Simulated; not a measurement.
Geometry relaxation of C2H4Br (charge −1)

System: C2H4Br, charge −1.
Method: RKS PBE-D4/def2-SVPD.

Figures and captions count atoms from 1; the log counts them from 0 in places.

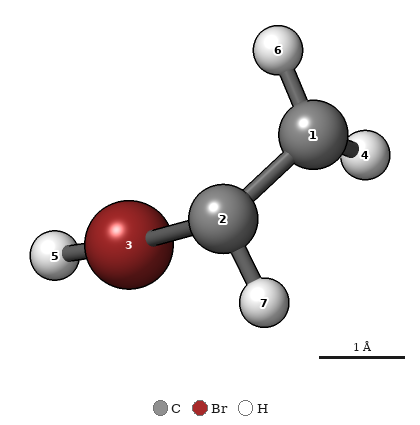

Fig. 1: The input geometry (ball-and-stick view, seen at a tilt; atoms are numbered from 1 in the order of the input).

Results in brief

```csv
quantity,value
outcome,converged
total energy,−72160.6537 eV
mean-field energy,−72160.5356 eV
dispersion energy,−0.1181 eV
SCF solution under orbital rotations,stable
largest force (length of the vector) at the end,0.017 eV/Å
hardware,"2 threads of Arm Neoverse V1, 23 GiB of memory available, shared host"
wall time,26 s (CPU time 49 s)
peak memory,0.14 GiB
```

Input
```yaml
crystal:
  periodic: [false, false, false]
  atoms:
    - {symbol: C, position_ang: [-0.464464, 0.435847, -0.151384]}
    - {symbol: C, position_ang: [0.935827, -0.143463, -0.182777]}
    - {symbol: Br, position_ang: [1.143242, -1.101827, 1.659228]}
    - {symbol: H, position_ang: [-1.300557, -0.251903, 0.094745]}
    - {symbol: H, position_ang: [1.333480, -1.687803, 3.037830]}
    - {symbol: H, position_ang: [-0.539438, 1.284104, 0.540469]}
    - {symbol: H, position_ang: [0.885650, -1.056928, -0.800284]}
basis:
  gaussian: {orbitals: def2-SVPD}
total_charge: -1
hamiltonian: {xc: pbe, dispersion: d4}
relax: {f_tol: 0.03, max_steps: 250}
```

Launch command:
```bash
dft run in.yaml --threads 2 --pin off --events-out ev --progress --plain --max-ram 4352MiB
```

The program's output
```
Functional definition: PBE
  name "PBE"
  cite "Perdew, Burke & Ernzerhof, Phys. Rev. Lett. 77, 3865 (1996) doi:10.1103/PhysRevLett.77.3865"
  parent pbe
  parameter kappa = 0.804
  parameter beta = 0.06672455060314922
  exchange = pbe_x(kappa = kappa, mu = beta*pi^2/3)
  correlation = pbe_c(beta = beta)
1033 factors; their error is unknown
mean field evaluation 1: about -72152.8272 eV, gradient 4.5e1 eV
mean field evaluation 2: about -72092.5323 eV, gradient 1.2e2 eV
mean field evaluation 4: about -72157.0997 eV, gradient 1.9e1 eV
mean field evaluation 8: about -72158.2090 eV, gradient 2.2e-1 eV
mean field evaluation 16: about -72158.1598 eV, gradient 1.4e-3 eV
mean field -72158.15979304 eV, -2651.7634618368 hartree, gradient 1.9e-5 eV, S^2 0.000000; 1 other end points of the search recorded, 0 dependent functions left out
the calculation of the forces begins
reference -72158.15984137 eV, -2651.7634636129 hartree; 26, 26 occupied and 87, 87 virtual orbitals, 1033 factors
relax step   1: F+E_penalty+E_count = -72158.29354154 eV  Δ(F+E_penalty+E_count) = +0.000e0 eV  max|allowed force component| = 4.044e0 eV/Å  Δτ_max = 0.0000 Å  (44 SCF iters, accepted)
these checks for a lower state are left out or cut short: starts, cluster_reference, orbital_swaps, neighbouring_geometries, increment
1033 factors; their error is unknown
mean field evaluation 32: about -72159.3633 eV, gradient 1.7e-5 eV
mean field -72159.36331707 eV, -2651.8076905292 hartree, gradient 1.7e-5 eV, S^2 0.000000; 0 other end points of the search recorded, 0 dependent functions left out
[... from here on the field's lines of each further geometry are left out, up to the last ...]
relax step   2: F+E_penalty+E_count = -72159.49441415 eV  Δ(F+E_penalty+E_count) = -1.201e0 eV  max|allowed force component| = 3.015e0 eV/Å  Δτ_max = 0.1916 Å  (35 SCF iters, accepted)
relax step   3: F+E_penalty+E_count = -72160.00905253 eV  Δ(F+E_penalty+E_count) = -5.146e-1 eV  max|allowed force component| = 2.060e0 eV/Å  Δτ_max = 0.1929 Å  (36 SCF iters, accepted)
relax step   4: F+E_penalty+E_count = -72160.21818519 eV  Δ(F+E_penalty+E_count) = -2.091e-1 eV  max|allowed force component| = 5.929e-1 eV/Å  Δτ_max = 0.1982 Å  (37 SCF iters, accepted)
relax step   5: F+E_penalty+E_count = -72160.33494279 eV  Δ(F+E_penalty+E_count) = -1.168e-1 eV  max|allowed force component| = 6.052e-1 eV/Å  Δτ_max = 0.2000 Å  (36 SCF iters, accepted)
relax step   6: F+E_penalty+E_count = -72160.42291940 eV  Δ(F+E_penalty+E_count) = -8.798e-2 eV  max|allowed force component| = 7.477e-1 eV/Å  Δτ_max = 0.1977 Å  (37 SCF iters, accepted)
relax step   7: F+E_penalty+E_count = -72160.51792884 eV  Δ(F+E_penalty+E_count) = -9.501e-2 eV  max|allowed force component| = 3.572e-1 eV/Å  Δτ_max = 0.2000 Å  (36 SCF iters, accepted)
relax step   8: F+E_penalty+E_count = -72160.59511143 eV  Δ(F+E_penalty+E_count) = -7.718e-2 eV  max|allowed force component| = 2.291e-1 eV/Å  Δτ_max = 0.2000 Å  (36 SCF iters, accepted)
relax step   9: F+E_penalty+E_count = -72160.62162449 eV  Δ(F+E_penalty+E_count) = -2.651e-2 eV  max|allowed force component| = 3.981e-1 eV/Å  Δτ_max = 0.2000 Å  (36 SCF iters, accepted)
relax step  10: F+E_penalty+E_count = -72160.64130248 eV  Δ(F+E_penalty+E_count) = -1.968e-2 eV  max|allowed force component| = 1.876e-1 eV/Å  Δτ_max = 0.1634 Å  (36 SCF iters, accepted)
relax step  11: F+E_penalty+E_count = -72160.64856073 eV  Δ(F+E_penalty+E_count) = -7.258e-3 eV  max|allowed force component| = 2.608e-1 eV/Å  Δτ_max = 0.1177 Å  (37 SCF iters, accepted)
relax step  12: F+E_penalty+E_count = -72160.65102159 eV  Δ(F+E_penalty+E_count) = -2.461e-3 eV  max|allowed force component| = 1.784e-1 eV/Å  Δτ_max = 0.0563 Å  (31 SCF iters, accepted)
relax step  13: F+E_penalty+E_count = -72160.65219471 eV  Δ(F+E_penalty+E_count) = -1.173e-3 eV  max|allowed force component| = 2.509e-1 eV/Å  Δτ_max = 0.0377 Å  (31 SCF iters, accepted)
the calculation of the forces begins
reference -72160.53558378 eV, -2651.8507705362 hartree; 26, 26 occupied and 87, 87 virtual orbitals, 1033 factors
relax step  14: F+E_penalty+E_count = -72160.65362223 eV  Δ(F+E_penalty+E_count) = -1.428e-3 eV  max|allowed force component| = 1.234e-2 eV/Å  Δτ_max = 0.0272 Å  (31 SCF iters, accepted)
1033 factors; their error is unknown
mean field evaluation 128: about -72156.7652 eV, gradient 3.9e1 eV
```

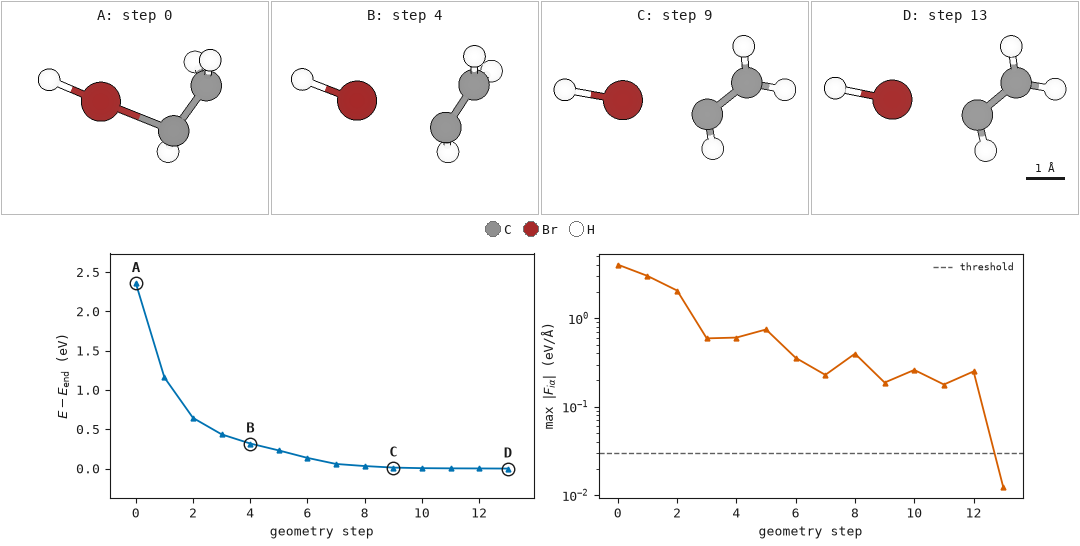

Fig. 2: Frames of the relaxation (ball-and-stick view, seen at a tilt) above the curves, on which the letters mark them (the first geometry is step 0 here and step 1 in the log).

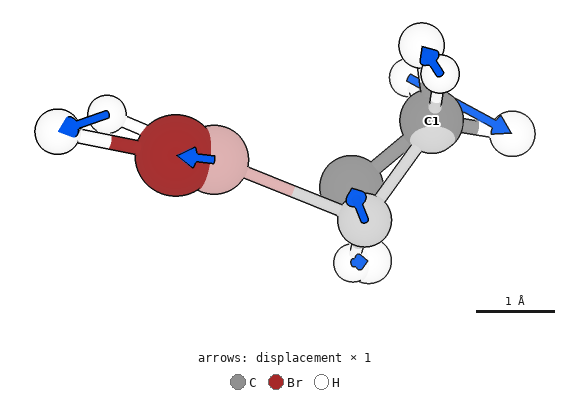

Fig. 3: Start (faint) and end (solid) with the displacements as blue arrows, at true length (ball-and-stick view, seen at a tilt). The two geometries are laid on each other by the best rigid fit. The largest move after the best rigid fit is that of H4, 1.57 Å. By element the largest moves are H 1.57 Å, C 0.70 Å, Br 0.52 Å. Among the contacts that change: C2–Br3 2.087 → 2.446 Å, C1–C2 1.516 → 1.348 Å, Br3–H5 1.510 → 1.654 Å, C2–H7 1.104 → 1.117 Å. Among the angles that change: C1–C2–H7 106.6° → 116.4°, C2–C1–H6 111.8° → 121.2°, C2–C1–H4 117.6° → 124.9°. After 13 geometry steps the energy has fallen by 2.360 eV. The largest force component goes from 4 to 0.012 eV/Å. (Atoms are counted from 1 in the order of the input.)

```
mean field -72160.53553674 eV, -2651.8507688075 hartree, gradient 1.8e-5 eV, S^2 0.000000; 1 other end points of the search recorded, 0 dependent functions left out
the calculation of the forces begins
reference -72160.53558378 eV, -2651.8507705362 hartree; 26, 26 occupied and 87, 87 virtual orbitals, 1033 factors
Total energy: -72160.65366927 eV, -2651.8551100979 hartree
Atom 0 at    -0.557426     0.398937    -0.128351 Å, force    -0.001299     0.005541    -0.001146 eV/Å
Atom 1 at     0.360799    -0.581491    -0.018219 Å, force     0.011234    -0.012344     0.004226 eV/Å
Atom 2 at     1.400040    -1.246613     2.093920 Å, force    -0.005146     0.004227    -0.003973 eV/Å
Atom 3 at    -1.042300     0.715165    -1.083436 Å, force    -0.002819     0.001502    -0.002613 eV/Å
Atom 4 at     2.085243    -1.674693     3.537221 Å, force     0.005906    -0.004758     0.005549 eV/Å
Atom 5 at    -0.896489     0.971196     0.760071 Å, force    -0.005583     0.003944    -0.000986 eV/Å
Atom 6 at     0.643873    -1.104473    -0.963379 Å, force    -0.002294     0.001888    -0.001058 eV/Å
Dipole moment:     0.004205    -0.010563    -0.026824 e Å
```

Trajectory as extended XYZ (Å, eV, eV/Å), 14 frames, from step=1 to step=14
```
7
Properties=species:S:1:pos:R:3:forces:R:3 step=1 energy=-72158.29354
C    -0.4645    0.4358   -0.1514    3.8451  -1.7584   0.8292
C     0.9358   -0.1435   -0.1828   -4.0436   2.8902  -2.8180
Br    1.1432   -1.1018    1.6592    0.8937   0.0701   2.2830
H    -1.3006   -0.2519    0.0947   -0.5110  -0.1164  -1.1371
H     1.3335   -1.6878    3.0378    0.0760  -1.0546   0.9781
H    -0.5394    1.2841    0.5405   -0.0347   0.5990   0.1874
H     0.8857   -1.0569   -0.8003   -0.2255  -0.6300  -0.3225
7
Properties=species:S:1:pos:R:3:forces:R:3 step=2 energy=-72159.49441
C    -0.4316    0.4325   -0.1048    2.0289  -1.7782   0.1994
C     0.8897   -0.1170   -0.2765   -3.0148   1.3618  -0.8563
Br    1.2520   -1.0054    1.7841    0.7156  -0.1215   1.3768
H    -1.3512   -0.2442   -0.0865    0.3277   0.7254  -0.7588
H     1.3659   -1.7944    3.1256    0.0657  -0.3021   0.2147
H    -0.5362    1.2972    0.5788   -0.0550   0.1572  -0.0342
H     0.8052   -1.0907   -0.8229   -0.0680  -0.0427  -0.1417
7
Properties=species:S:1:pos:R:3:forces:R:3 step=3 energy=-72160.00905
C    -0.4127    0.4009   -0.0726   -2.0599  -0.0607   0.1175
C     0.7978   -0.1106   -0.2974    0.9151  -0.6410  -0.5954
Br    1.3881   -0.9830    1.9178    0.3341  -0.3611   0.6334
H    -1.3998   -0.1818   -0.2624    0.7053   0.8894  -0.2339
H     1.4160   -1.8737    3.2181    0.1639   0.1127   0.0058
H    -0.5439    1.3078    0.5610   -0.1118  -0.1028  -0.0047
H     0.7483   -1.0816   -0.8666    0.0533   0.1636   0.0773
7
Properties=species:S:1:pos:R:3:forces:R:3 step=4 energy=-72160.21819
C    -0.4554    0.4199   -0.1045   -0.3911  -0.5128  -0.0469
C     0.7721   -0.1421   -0.2840   -0.3973  -0.0063   0.0913
Br    1.4778   -1.0379    2.0014    0.0672  -0.1601   0.1797
H    -1.4452   -0.0677   -0.4180    0.5929   0.5715  -0.1178
H     1.5030   -1.8948    3.3086    0.1823   0.0748   0.0519
H    -0.5885    1.2902    0.5779   -0.0491  -0.0582  -0.0981
H     0.7299   -1.0897   -0.8837   -0.0050   0.0911  -0.0600
7
Properties=species:S:1:pos:R:3:forces:R:3 step=5 energy=-72160.33494
C    -0.4586    0.3999   -0.1002   -0.3100  -0.3792   0.0406
C     0.7355   -0.2389   -0.2480   -0.4945  -0.0514  -0.4113
Br    1.4538   -1.0650    2.0666    0.1169  -0.1527  -0.1006
H    -1.4429    0.0593   -0.5725    0.6052   0.5350  -0.0065
H     1.5984   -1.8242    3.4218    0.1051   0.0484   0.1796
H    -0.5748    1.1855    0.6861   -0.1310  -0.1802  -0.1365
H     0.6822   -1.0386   -1.0560    0.1083   0.1802   0.4346
7
Properties=species:S:1:pos:R:3:forces:R:3 step=6 energy=-72160.42292
C    -0.4886    0.3830   -0.0840   -0.4971   0.0345  -0.4803
C     0.7000   -0.2551   -0.2177   -0.3514  -0.5695  -0.1466
Br    1.5016   -1.1385    2.0574   -0.0408   0.1178  -0.0188
H    -1.4264    0.1828   -0.7261    0.7477   0.3178   0.4706
H     1.6683   -1.7903    3.4766    0.1548  -0.0720   0.0815
H    -0.6266    1.1511    0.7138   -0.1492  -0.1455  -0.1186
H     0.6655   -1.0550   -1.0222    0.1360   0.3169   0.2122
7
Properties=species:S:1:pos:R:3:forces:R:3 step=7 energy=-72160.51793
C    -0.5190    0.4108   -0.1160   -0.1385  -0.0821  -0.2176
C     0.6213   -0.3238   -0.1296   -0.3007  -0.2335  -0.2008
Br    1.5365   -1.1797    2.0999   -0.1814   0.0966  -0.0679
H    -1.3510    0.2860   -0.8799    0.3572   0.2788   0.3565
H     1.8009   -1.8203    3.5269    0.1715  -0.0363   0.0517
H    -0.7181    1.1527    0.6912   -0.1038  -0.0973  -0.1150
H     0.6232   -1.0477   -0.9947    0.1957   0.0738   0.1931
7
Properties=species:S:1:pos:R:3:forces:R:3 step=8 energy=-72160.59511
C    -0.5360    0.4249   -0.1379   -0.1517  -0.1113  -0.2055
C     0.5383   -0.3946   -0.0894   -0.1494  -0.1159   0.2291
Br    1.4819   -1.1951    2.1268   -0.0007   0.0109  -0.1294
H    -1.2818    0.4451   -0.9795    0.1523   0.0751   0.0761
H     1.9449   -1.8207    3.5426    0.0205   0.0362   0.0161
H    -0.8034    1.1130    0.6932    0.1020  -0.0372  -0.0114
H     0.6498   -1.0945   -0.9580    0.0271   0.1422   0.0251
7
Properties=species:S:1:pos:R:3:forces:R:3 step=9 energy=-72160.62162
C    -0.5617    0.4183   -0.1559   -0.1088   0.0479  -0.0188
C     0.4364   -0.4821   -0.0310   -0.1051  -0.0706  -0.0910
Br    1.4537   -1.2380    2.1185    0.0755  -0.0346   0.2185
H    -1.1863    0.5913   -1.0769    0.2547  -0.0635   0.1394
H     2.0688   -1.7921    3.6005   -0.1459   0.1401  -0.3981
H    -0.8613    1.0621    0.6948   -0.0340   0.0172   0.0662
H     0.6442   -1.0815   -0.9522    0.0636  -0.0366   0.0837
7
Properties=species:S:1:pos:R:3:forces:R:3 step=10 energy=-72160.64130
C    -0.5607    0.4172   -0.1337   -0.0243  -0.0238  -0.0998
C     0.3865   -0.5296    0.0121   -0.0773  -0.1667   0.0005
Br    1.4208   -1.2200    2.0864   -0.0786  -0.0387  -0.0428
H    -1.0495    0.6765   -1.1038   -0.0644  -0.0228   0.0072
H     2.0859   -1.7365    3.5001    0.0955  -0.0095   0.1428
H    -0.9357    1.0054    0.7287    0.0944   0.0739   0.0107
H     0.6464   -1.1349   -0.8920    0.0546   0.1876  -0.0185
7
Properties=species:S:1:pos:R:3:forces:R:3 step=11 energy=-72160.64856
C    -0.5510    0.3949   -0.1224   -0.0154   0.0054  -0.0449
C     0.3722   -0.5854   -0.0230   -0.0280  -0.0352  -0.2608
Br    1.4137   -1.2531    2.1135   -0.0493   0.0283  -0.1069
H    -1.0446    0.7043   -1.0773    0.0088   0.0046   0.0414
H     2.0710   -1.6658    3.5429    0.0598  -0.0369   0.1169
H    -0.8911    0.9736    0.7626    0.0290  -0.0320   0.0040
H     0.6235   -1.0905   -0.9985   -0.0049   0.0657   0.2502
7
Properties=species:S:1:pos:R:3:forces:R:3 step=12 energy=-72160.65102
C    -0.5467    0.3900   -0.1182   -0.0834   0.0824  -0.0444
C     0.3682   -0.5919   -0.0390    0.1445  -0.1784  -0.0833
Br    1.3838   -1.2320    2.0721    0.0324  -0.0325   0.0363
H    -1.0492    0.7252   -1.0586    0.0068   0.0009   0.0388
H     2.0542   -1.6419    3.5418   -0.0127   0.0110  -0.0283
H    -0.8592    0.9386    0.7930   -0.0555   0.0596  -0.0066
H     0.6427   -1.1099   -0.9934   -0.0320   0.0569   0.0875
7
Properties=species:S:1:pos:R:3:forces:R:3 step=13 energy=-72160.65220
C    -0.5514    0.3958   -0.1230    0.1605  -0.1869   0.0428
C     0.3683   -0.5927   -0.0312   -0.2058   0.2509   0.0621
Br    1.3989   -1.2478    2.0856   -0.0059   0.0125   0.0182
H    -1.0466    0.7209   -1.0691    0.0048   0.0006  -0.0182
H     2.0683   -1.6547    3.5441    0.0077  -0.0118  -0.0116
H    -0.8836    0.9603    0.7744    0.0239  -0.0289  -0.0264
H     0.6400   -1.1038   -0.9830    0.0148  -0.0363  -0.0670
7
Properties=species:S:1:pos:R:3:forces:R:3 step=14 energy=-72160.65362
C    -0.5574    0.3989   -0.1284   -0.0013   0.0055  -0.0011
C     0.3608   -0.5815   -0.0182    0.0112  -0.0123   0.0042
Br    1.4000   -1.2466    2.0939   -0.0051   0.0042  -0.0040
H    -1.0423    0.7152   -1.0834   -0.0028   0.0015  -0.0026
H     2.0852   -1.6747    3.5372    0.0059  -0.0048   0.0055
H    -0.8965    0.9712    0.7601   -0.0056   0.0039  -0.0010
H     0.6439   -1.1045   -0.9634   -0.0023   0.0019  -0.0011
```
